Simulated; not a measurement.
**Ga2TeS (model structure) sheet: optical absorption**

A sheet has no bulk dielectric constant, so the results for Ga2TeS (model structure) are given per area. The cell was made here by substitution or stacking, whether or not such a phase is known.

Method: DFT, PBE, plane-wave PAW, default files, scalar-relativistic, independent-particle optical response without local fields.

## Step 1: Starting point

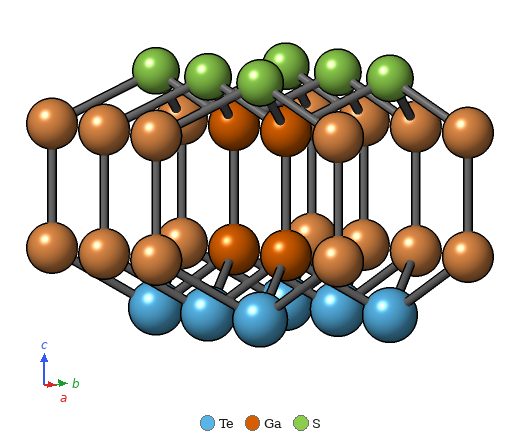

Start, viewed from the side, with the c axis up; tellurium blue, gallium orange, sulfur green. 2×1×1 cells are drawn. Some periodic images of atoms are drawn too.

The cell holds 4 atoms: 1 Te, 2 Ga and 1 S. Its edges and angles: a = 3.856 Å, b = 3.856 Å, c = 33.552 Å, α = 90.0°, β = 90.0°, γ = 120.0°. All Se replaced by Te in a single layer of Ga2SeS. Vacuum lies along c. The height across the vacuum is the one that the program set for its solve, not the one typed.

## Step 2: Relaxation

Spectra hang on bond lengths, so the cell is first brought to its minimum.

This step: DFT, PBE, plane-wave PAW, default files, scalar-relativistic, relaxation.

input.yaml reads:

```yaml
crystal:
  lattice:
    - [3.85593787, 0.0, 0.0]
    - [-1.92796893, 3.33934015, 0.0]
    - [0.0, 0.0, 20.71316188]
  atoms:
    - { symbol: Te, position: [0.0, 0.0, 0.38229798] }
    - { symbol: Ga, position: [0.66666667, 0.33333333, 0.56615765] }
    - { symbol: Ga, position: [0.66666667, 0.33333333, 0.4426425] }
    - { symbol: S, position: [0.0, 0.0, 0.61770202] }
  periodic: [true, true, false]
kpoints:
  mp_grid: { grid: [8, 8, 1] }
scf:
  occupations: { method: fermi_dirac, width: 0.05 }
hamiltonian:
  xc: pbe
  pseudopotentials: { kind: paw }
output:
  forces: true
  stress: true
relax:
  f_tol: 0.02
  max_steps: 50
  cell: {}
```

Launch:

```console
$ dft run input.yaml --threads 4 --pin off --max-ram 8192MiB --backend cpu --events-out ev --progress --plain --runs-dir out
```

Numbers of over 12 decimals in the logs are rounded to 6 here.

Log:

```text
Warning: crystal.periodic: the lattice vector that does not repeat stood 0.000° off the slab's normal, 20.713 Å along it as the deck builds it. The run solves the slab on a vector along the normal, 33.552 Å long, with every atom where it was (on the deck's vector they left 15.84 Å outside them, and the widest stretch free of ions among them is 2.56 Å). A fractional position that the run reports is one of the run's ce [...]
crystal.periodic: the lattice vector that does not repeat stood 0.000° off the slab's normal, 20.713 Å along it as the deck builds it. The run solves the slab on a vector along the normal, 33.552 Å long, with every atom where it was (on the deck's vector they left 15.84 Å outside them, and the widest stretch free of ions among them is 2.56 Å). A fractional position that the run reports is one of the run's cell, which [...]
Engine: dft, x86_64-unknown-linux-gnu
Pseudopotentials: kind: paw
Pseudopotential: Te, paw, valence charge 16, recommended cutoff 420 eV (normal), Te.paw
Pseudopotential: Ga, paw, valence charge 13, recommended cutoff 420 eV (normal), Ga.paw
Pseudopotential: S, paw, valence charge 6, recommended cutoff 420 eV (normal), S.paw
Functional definition: PBE
  parameter kappa = 0.804
  parameter beta = 0.066725
  exchange = pbe_x(kappa = kappa, mu = beta*pi^2/3)
  correlation = pbe_c(beta = beta)
Crystal: 4 atoms, lattice volume = 432.024 Å³
Basis set: ecut = 420 eV, 8477 PW (Γ), exchange–correlation on 54×54×450 points (8 copies of the dense FFT grid, shifted against one another)
Bands: 29, of which v1, the nominal top of the filled ones, is band 24 counted from 1 (23 counted from 0)
Symmetry: 6 space group operations
Space group: P3m1 (ITA 156), of the structure as read, at distance tolerance 7.6e-5 Å
k-points: 10 of 64 (time reversal used)
Non-local potential: Te, projectors of the file, l = 0: 2, l = 1: 2, l = 2: 2, l = 3: 2
Non-local potential: Ga, projectors of the file, l = 0: 2, l = 1: 2, l = 2: 3, l = 3: 1
Non-local potential: S, projectors of the file, l = 0: 2, l = 1: 2, l = 2: 2
PAW form: soft (Blöchl's): semilocal exchange-correlation on the pseudo side does not see the compensation charge
PAW one-centre angular grid: Te, 590 points (default); XC on 64 Gauss nodes
PAW one-centre angular grid: Ga, 590 points (default); XC on 64 Gauss nodes
PAW one-centre angular grid: S, 110 points (default); XC on 64 Gauss nodes
Initial density: superposition of atomic densities (neutral atoms: chi_scale 0, normalization atom), corrected by the library's trained network
Initial wavefunctions: pseudopotential atomic-orbital guess
Functional: x = pbe(κ = 0.804, μ = 0.219515), c = pbe(β = 0.066725)
SCF iter   1: F=—  HF=-15449.677702 eV  |F-HF|=—  |Δ(HF+E_count)|=         —  Δρ=1.02e-3  dr2=1.55e-2  ethr=1.77e-3  ⟨swp⟩=12.9  Hψ=1969  notcnv=0
preconditioner: auto → Resta (q_TF=auto, 1.892 Å⁻¹)  ε∞=1.6  [insulator: Δε(μ)=1.762 eV  Ē_g=13.733 eV  σ=0.050 eV  W_gap=1.00  n_scr=38 (ndim 8)  ℏωp=11.0 eV  f_vac=0.740  D(μ)=0.00/eV (n_scr^D=0)  ε∞_Penn≈1.6  vacuum switching on, ρ_ref=1.4e-2 e/Å³]
SCF iter   2: F=—  HF=-15449.682229 eV  |F-HF|=—  |Δ(HF+E_count)|=   4.53e-3  Δρ=1.01e-3  dr2=5.36e-2  ethr=3.23e-5  ⟨swp⟩=3.4  Hψ=720  notcnv=0  defer=6
SCF iter   3: F=—  HF=-15449.676874 eV  |F-HF|=—  |Δ(HF+E_count)|=   5.35e-3  Δρ=4.15e-4  dr2=2.08e-3  ethr=3.23e-5  ⟨swp⟩=3.3  Hψ=491  notcnv=0  defer=6
SCF iter   4: F=—  HF=-15449.676983 eV  |F-HF|=—  |Δ(HF+E_count)|=   1.09e-4  Δρ=1.89e-4  dr2=1.97e-4  ethr=4.34e-6  ⟨swp⟩=2.6  Hψ=611  notcnv=0  defer=5
SCF iter   5: F=—  HF=-15449.677060 eV  |F-HF|=—  |Δ(HF+E_count)|=   7.66e-5  Δρ=7.94e-5  dr2=2.02e-5  ethr=4.11e-7  ⟨swp⟩=3.3  Hψ=614  notcnv=0  defer=5
SCF iter   6: F=—  HF=-15449.677041 eV  |F-HF|=—  |Δ(HF+E_count)|=   1.94e-5  Δρ=3.04e-5  dr2=9.04e-6  ethr=4.20e-8  ⟨swp⟩=3.2  Hψ=640  notcnv=0  defer=5
SCF iter   7: F=—  HF=-15449.677041 eV  |F-HF|=—  |Δ(HF+E_count)|=   8.38e-7  Δρ=1.07e-5  dr2=6.76e-7  ethr=1.88e-8  ⟨swp⟩=2.5  Hψ=534  notcnv=0  defer=5
SCF iter   8: F=-15449.677042 eV  HF=-15449.677042 eV  |F-HF|=9.67e-8  |Δ(HF+E_count)|=   4.47e-7  Δρ=3.75e-6  dr2=4.53e-8  ethr=2.08e-10  ⟨swp⟩=5.2  Hψ=1611  notcnv=0
SCF 1 converged in 8 iterations: F = -15449.677042 eV  dr2 = 4.53e-8
  greatest PAW one-centre occupation: 0.998 electrons in one spin orbital (limit 2), on the Te atom at site 0 (counted from 0), in its partial waves of l = 2
relax step   1: F+E_penalty+E_count = -15449.67704194 eV  Δ(F+E_penalty+E_count) = +0.000e0 eV  max|allowed force component| = 1.624e0 eV/Å  Δτ_max = 0.0000 Å  P = +1.844 N/m  Ω = 432.024 Å³  fix = [c, alpha, beta]  reactions: c +0.000 N/m  (8 SCF iters, dr2 threshold 1.00e-7 eV, accepted)
Crystal: 4 atoms, lattice volume = 439.871 Å³
Basis set: ecut = 420 eV, 8729 PW (Γ), exchange–correlation on 54×54×450 points (8 copies of the dense FFT grid, shifted against one another)
Initial density: handed on by an earlier stage of this run
Initial wavefunctions: those handed on with the density
iter 1 solved again at ethr=8.48e-4 eV; its pass at ethr=3.10e-3 eV (dr2=4.07e-1 eV) is discarded
SCF iter   1: F=—  HF=-15449.816076 eV  |F-HF|=—  |Δ(HF+E_count)|=         —  Δρ=4.04e-3  dr2=4.10e-1  ethr=8.48e-4  ⟨swp⟩=2.0  Hψ=2045  notcnv=0
preconditioner: auto → Resta (q_TF=auto, 1.886 Å⁻¹)  ε∞=1.6  [insulator: Δε(μ)=0.915 eV  Ē_g=13.595 eV  σ=0.050 eV  W_gap=1.00  n_scr=38 (ndim 8)  ℏωp=10.9 eV  f_vac=0.740  D(μ)=0.00/eV (n_scr^D=0)  ε∞_Penn≈1.6  vacuum switching on, ρ_ref=1.3e-2 e/Å³]
SCF iter   2: F=—  HF=-15449.969776 eV  |F-HF|=—  |Δ(HF+E_count)|=   1.54e-1  Δρ=6.06e-3  dr2=2.71e0  ethr=8.48e-4  ⟨swp⟩=5.7  Hψ=689  notcnv=0  defer=2  recentre
preconditioner: auto → LDOS  [insulator: Δε(μ)=0.160 eV  Ē_g=13.648 eV  σ=0.050 eV  W_gap=0.54  n_scr=38 (ndim 8)  ℏωp=10.9 eV  f_vac=0.740  D(μ)=0.74/eV (n_scr^D=4)  ε∞_Penn≈1.6  β→1.0]
SCF iter   3: F=—  HF=-15449.787664 eV  |F-HF|=—  |Δ(HF+E_count)|=   1.82e-1  Δρ=2.74e-3  dr2=1.71e-1  ethr=8.48e-4  ⟨swp⟩=5.8  Hψ=590  notcnv=0
SCF iter   4: F=—  HF=-15449.768926 eV  |F-HF|=—  |Δ(HF+E_count)|=   1.87e-2  Δρ=8.10e-4  dr2=8.35e-3  ethr=3.56e-4  ⟨swp⟩=4.5  Hψ=553  notcnv=0  defer=3
SCF iter   5: F=—  HF=-15449.766923 eV  |F-HF|=—  |Δ(HF+E_count)|=   2.00e-3  Δρ=2.06e-4  dr2=6.03e-4  ethr=1.74e-5  ⟨swp⟩=3.2  Hψ=580  notcnv=0  defer=3
SCF iter   6: F=—  HF=-15449.766892 eV  |F-HF|=—  |Δ(HF+E_count)|=   3.11e-5  Δρ=9.64e-5  dr2=6.53e-5  ethr=1.26e-6  ⟨swp⟩=2.7  Hψ=496  notcnv=0  defer=3
SCF iter   7: F=—  HF=-15449.766889 eV  |F-HF|=—  |Δ(HF+E_count)|=   2.81e-6  Δρ=2.40e-5  dr2=2.93e-6  ethr=1.36e-7  ⟨swp⟩=2.8  Hψ=618  notcnv=0  defer=3
SCF iter   8: F=-15449.766891 eV  HF=-15449.766890 eV  |F-HF|=5.45e-7  |Δ(HF+E_count)|=   1.31e-6  Δρ=8.77e-6  dr2=2.94e-7  ethr=8.33e-10  ⟨swp⟩=5.1  Hψ=1607  notcnv=0
SCF 2 converged in 8 iterations: F = -15449.766891 eV  dr2 = 2.94e-7
relax step   2: F+E_penalty+E_count = -15449.76689079 eV  Δ(F+E_penalty+E_count) = -8.985e-2 eV  max|allowed force component| = 8.987e-1 eV/Å  Δτ_max = 0.1457 Å  P = -0.533 N/m  Ω = 439.871 Å³  energy of the carried Pulay correction = -3.521e-4 eV  fix = [c, alpha, beta]  reactions: c -0.000 N/m  (8 SCF iters, dr2 threshold 4.00e-7 eV, accepted)
Crystal: 4 atoms, lattice volume = 442.572 Å³
Basis set: ecut = 420 eV, 8765 PW (Γ), exchange–correlation on 54×54×450 points (8 copies of the dense FFT grid, shifted against one another)
iter 1 solved again at ethr=1.24e-4 eV; its pass at ethr=3.10e-3 eV (dr2=5.94e-2 eV) is discarded
SCF iter   1: F=—  HF=-15449.822957 eV  |F-HF|=—  |Δ(HF+E_count)|=         —  Δρ=1.57e-3  dr2=6.12e-2  ethr=1.24e-4  ⟨swp⟩=2.0  Hψ=1751  notcnv=0
preconditioner: auto → Resta (q_TF=auto, 1.884 Å⁻¹)  ε∞=1.6  [insulator: Δε(μ)=0.682 eV  Ē_g=13.703 eV  σ=0.050 eV  W_gap=1.00  n_scr=38 (ndim 8)  ℏωp=10.9 eV  f_vac=0.743  D(μ)=0.00/eV (n_scr^D=0)  ε∞_Penn≈1.6  vacuum switching on, ρ_ref=1.4e-2 e/Å³]
SCF iter   2: F=—  HF=-15449.839405 eV  |F-HF|=—  |Δ(HF+E_count)|=   1.64e-2  Δρ=2.01e-3  dr2=2.41e-1  ethr=1.24e-4  ⟨swp⟩=5.1  Hψ=576  notcnv=0  defer=1  recentre
SCF iter   3: F=—  HF=-15449.816547 eV  |F-HF|=—  |Δ(HF+E_count)|=   2.29e-2  Δρ=1.00e-3  dr2=8.79e-3  ethr=1.24e-4  ⟨swp⟩=4.7  Hψ=502  notcnv=0  defer=7
SCF iter   4: F=—  HF=-15449.814923 eV  |F-HF|=—  |Δ(HF+E_count)|=   1.62e-3  Δρ=1.86e-4  dr2=1.48e-4  ethr=1.83e-5  ⟨swp⟩=3.1  Hψ=458  notcnv=0  defer=5
SCF iter   5: F=—  HF=-15449.814884 eV  |F-HF|=—  |Δ(HF+E_count)|=   3.87e-5  Δρ=6.61e-5  dr2=2.39e-5  ethr=3.09e-7  ⟨swp⟩=3.1  Hψ=591  notcnv=0  defer=5
SCF iter   6: F=—  HF=-15449.814883 eV  |F-HF|=—  |Δ(HF+E_count)|=   1.79e-6  Δρ=2.48e-5  dr2=2.38e-6  ethr=4.99e-8  ⟨swp⟩=2.7  Hψ=590  notcnv=0  defer=5
SCF iter   7: F=-15449.814883 eV  HF=-15449.814883 eV  |F-HF|=8.15e-8  |Δ(HF+E_count)|=   2.35e-7  Δρ=8.13e-6  dr2=3.22e-7  ethr=8.33e-10  ⟨swp⟩=7.0  Hψ=1488  notcnv=0
SCF 3 converged in 7 iterations: F = -15449.814883 eV  dr2 = 3.22e-7
relax step   3: F+E_penalty+E_count = -15449.81488266 eV  Δ(F+E_penalty+E_count) = -4.799e-2 eV  max|allowed force component| = 7.475e-2 eV/Å  Δτ_max = 0.0746 Å  P = -0.052 N/m  Ω = 442.572 Å³  energy of the carried Pulay correction = -4.718e-4 eV  fix = [c, alpha, beta]  reactions: c -0.000 N/m  (7 SCF iters, dr2 threshold 4.00e-7 eV, accepted)
[...]
relax step   4: F+E_penalty+E_count = -15449.81541184 eV  Δ(F+E_penalty+E_count) = -5.292e-4 eV  max|allowed force component| = 5.935e-3 eV/Å  Δτ_max = 0.0089 Å  P = -0.014 N/m  Ω = 441.449 Å³  energy of the carried Pulay correction = -4.221e-4 eV  fix = [c, alpha, beta]  reactions: c -0.000 N/m  (6 SCF iters, dr2 threshold 3.49e-7 eV, accepted)
Initial wavefunctions: pseudopotential atomic-orbital guess (no wavefunctions were taken with the density)
iter 1 solved again at ethr=1.01e-6 eV; its pass at ethr=3.10e-3 eV (dr2=4.84e-4 eV) is discarded
SCF iter   1: F=—  HF=-15449.808530 eV  |F-HF|=—  |Δ(HF+E_count)|=         —  Δρ=1.66e-4  dr2=3.09e-6  ethr=1.01e-6  ⟨swp⟩=5.1  Hψ=2947  notcnv=0
preconditioner: auto → Resta (q_TF=auto, 1.885 Å⁻¹)  ε∞=1.6  [insulator: Δε(μ)=0.914 eV  Ē_g=13.686 eV  σ=0.050 eV  W_gap=1.00  n_scr=38 (ndim 8)  ℏωp=10.9 eV  f_vac=0.742  D(μ)=0.00/eV (n_scr^D=0)  ε∞_Penn≈1.6  vacuum switching on, ρ_ref=1.4e-2 e/Å³]
SCF iter   2: F=—  HF=-15449.813311 eV  |F-HF|=—  |Δ(HF+E_count)|=   4.78e-3  Δρ=8.34e-5  dr2=1.34e-6  ethr=6.44e-9  ⟨swp⟩=3.8  Hψ=698  notcnv=0
SCF iter   3: F=—  HF=-15449.815246 eV  |F-HF|=—  |Δ(HF+E_count)|=   1.94e-3  Δρ=3.21e-5  dr2=2.04e-6  ethr=2.78e-9  ⟨swp⟩=4.1  Hψ=664  notcnv=0
SCF iter   4: F=—  HF=-15449.815724 eV  |F-HF|=—  |Δ(HF+E_count)|=   4.78e-4  Δρ=1.01e-5  dr2=1.21e-6  ethr=2.78e-9  ⟨swp⟩=2.5  Hψ=358  notcnv=0
SCF iter   5: F=—  HF=-15449.815788 eV  |F-HF|=—  |Δ(HF+E_count)|=   6.32e-5  Δρ=4.19e-6  dr2=9.63e-9  ethr=2.51e-9  ⟨swp⟩=1.8  Hψ=342  notcnv=0
SCF iter   6: F=—  HF=-15449.815812 eV  |F-HF|=—  |Δ(HF+E_count)|=   2.43e-5  Δρ=1.04e-6  dr2=1.58e-9  ethr=2.01e-11  ⟨swp⟩=3.8  Hψ=611  notcnv=0
SCF iter   7: F=—  HF=-15449.815815 eV  |F-HF|=—  |Δ(HF+E_count)|=   2.74e-6  Δρ=2.55e-7  dr2=1.98e-10  ethr=3.30e-12  ⟨swp⟩=2.6  Hψ=558  notcnv=0
SCF iter   8: F=—  HF=-15449.815815 eV  |F-HF|=—  |Δ(HF+E_count)|=   3.58e-7  Δρ=6.54e-8  dr2=2.16e-11  ethr=1.00e-12  ⟨swp⟩=3.0  Hψ=513  notcnv=0
SCF iter   9: F=-15449.815815 eV  HF=-15449.815815 eV  |F-HF|=9.17e-10  |Δ(HF+E_count)|=   4.26e-9  Δρ=2.23e-8  dr2=3.98e-12  ethr=1.00e-12  ⟨swp⟩=8.4  Hψ=1710  notcnv=0
SCF 5 converged in 9 iterations: F = -15449.815815 eV  dr2 = 3.98e-12
relax step   5: F+E_penalty+E_count = -15449.81581496 eV  Δ(F+E_penalty+E_count) = -4.031e-4 eV  max|allowed force component| = 5.946e-3 eV/Å  Δτ_max = 0.0000 Å  P = -0.015 N/m  Ω = 441.449 Å³  fix = [c, alpha, beta]  reactions: c -0.000 N/m  stress off target by 1.50e-2 N/m on what of the cell is left free  SCF on the basis re-selected at this cell (its energy is not comparable with the rows above)  (9 SCF iters)
basis re-selected at this cell: Δ(F+E_penalty+E_count) = -4.031e-4 eV, ΔP = -0.001 N/m vs the last step (what re-selecting the basis moved, of the pressure what is left beyond the Pulay correction that the steps carried, after the strain that the cell walked since its last selection, with what the two solves' SCF thresholds leave and, on support functions, any second-order correction that the steps lacked; it is no m [...]
SCF converged after 9 iterations
Free energy (F): -15449.815815 eV
Harris-Foulkes:  -15449.815815 eV  (|F-HF|=9.17e-10)
Internal energy: -15449.815810 eV  (E = F + TS)
E sigma→0 (E₀):  -15449.815813 eV
Entropy (-TS):   -0.000005 eV (-0.001 meV/atom)
Fermi energy:    -4.734459 eV
--- Per-component energies (eV) ---
  E_band       = -1001.537924
  E_kinetic    = 515.736714
  E_local      = -104220.827113  (includes V_loc(G=0)·N_el)
  E_nonlocal   = 567.547871
  E_hartree    = 51824.236260
  E_xc         = -357.918431
  E_vxc        = -305.166045  (∫ρ·V_xc dr)
  E_paw        = -9240.215989  (= ΣΔE_a)
  E_vpaw       = -1207.301250  (= ΣTr[D̂ρ^β])
  E_aug_tail   = -0.000417  (compensation charges beyond the density's cutoff)
  E_ewald      = 45461.625295
  E_smearing   = -0.000005  (= −TS)
  E_closure    = -0.000000  (closes the sum)
  Σ components = -15449.815815   (vs F -15449.815815, Δ=0.00e0)
--- Forces (eV/Å), atoms counted from 1 ---
  atom   1  Te     0.00000000    -0.00000000    -0.00076928
  atom   2  Ga    -0.00000000     0.00000000    -0.00292555
  atom   3  Ga     0.00000000     0.00000000     0.00594531
  atom   4  S      0.00000000    -0.00000000    -0.00225183
  max |Σ_I F_I| component: 1.35e-6 eV/Å
--- 2D stress c σ (N/m, compression-positive) ---
       -0.014998       0.000000      -0.000000
        0.000000      -0.014998       0.000000
       -0.000000       0.000000      -0.000000
  P = ½ c Tr σ = -0.0150 N/m
--- Relaxed structure (4 steps of the walk, 4 accepted, 1 SCFs on fresh bases) ---
  F+E_penalty+E_count = -15449.81581496 eV   max|allowed force component| = 5.946e-3 eV/Å   (the final SCF, on the basis selected at the relaxed cell)
  cell:  # Å, volume = 441.4492 Å³
    - [3.897771, -2.9180697961451915e-9, 0]
    - [-1.948885, 3.375569, 0]
    - [0, 0, 33.551924]
  atoms:
    - { symbol: Te, position: [-9.059752238378613e-18, -1.8503717008320295e-17, 0.235414] }
    - { symbol: Ga, position: [0.666667, 0.333333, 0.349939] }
    - { symbol: Ga, position: [0.666667, 0.333333, 0.276340] }
    - { symbol: S, position: [-8.31714608139407e-18, -1.8503717008962262e-17, 0.378433] }
```

It took 5.4 s on 4 threads of AMD EPYC 9R45, shared host; peak memory 0.8 GiB; 20 s of CPU time.

With the open boundary the program solves in a cell lengthened to 33.6 Å along the normal; volumes below are of that cell.

Step by step:

```tsv
step	energy less that of the first step (eV)	largest force component (eV/Å)	volume (Å³)
1	0.0000	1.6244	432.02
2	-0.0898	0.8987	439.87
3	-0.1378	0.0747	442.57
4	-0.1384	0.0059	441.45
5*	-0.1388	0.0059	441.45
```

Relaxation steps marked * repeat the geometry before them on a plane-wave basis chosen anew for their cell, so energy and pressure can jump there.

The run keeps the 6 symmetry operations that it works with, so distortions that break them were not tested.

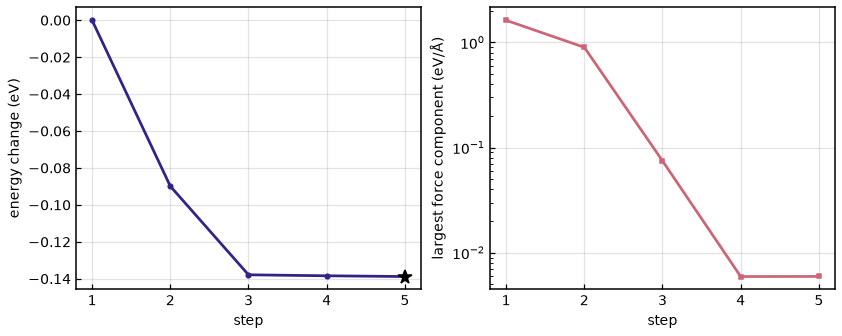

Energy and largest force along the relaxation. Stars mark steps on a basis chosen anew.

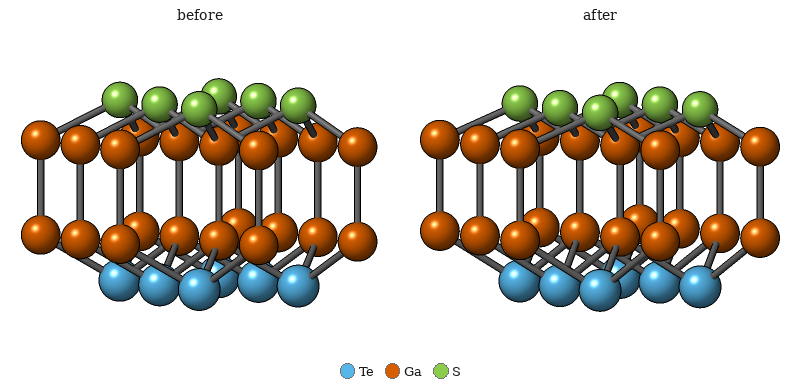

The structure before and after the relaxation, drawn at the same scale.

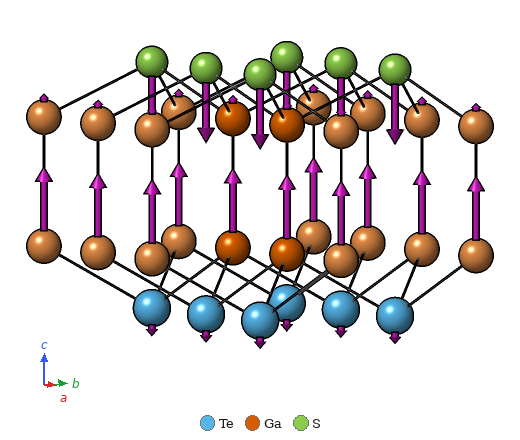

Displacements in the relaxation, exaggerated, measured against the changing cell; the longest in the cell stands for 0.10 Å. 2×1×1 cells are drawn. Some periodic images of atoms are drawn too.

```tsv
cell as run	before	after	change
a (Å)	3.856	3.898	+1.1 %
b (Å)	3.856	3.898	+1.1 %
```

The atoms that moved most (Å, along periodic axes as changes of fractional coordinates times the final cell, across vacuum about the mean position):

```tsv
atom	dx	dy	dz	length
Ga3	0.000	0.000	0.103	0.103
S4	0.000	0.000	-0.097	0.097
Te1	0.000	0.000	-0.020	0.020
Ga2	0.000	0.000	0.014	0.014
```

Final coordinates:

```xyz
4
Lattice="3.8978 0.0000 0.0000 -1.9489 3.3756 0.0000 0.0000 0.0000 33.5519" Properties=species:S:1:pos:R:3
Te    0.0000    0.0000    7.8986
Ga    1.9489    1.1252   11.7411
Ga    1.9489    1.1252    9.2717
S     0.0000    0.0000   12.6972
```

The relaxation ends with a largest force component of 0.0059 eV/Å.

(Continued in part 2 of 2.)

[Logs are printed without paths, hosts, clocks, repeated set-up lines and the standing remarks that a program may print on its own settings, such as how far it seeks lower states.]

[Hosts, paths, dates, database ids (printed as entryN), source tags and the programs' standing remarks are cut or masked in the printed files.]
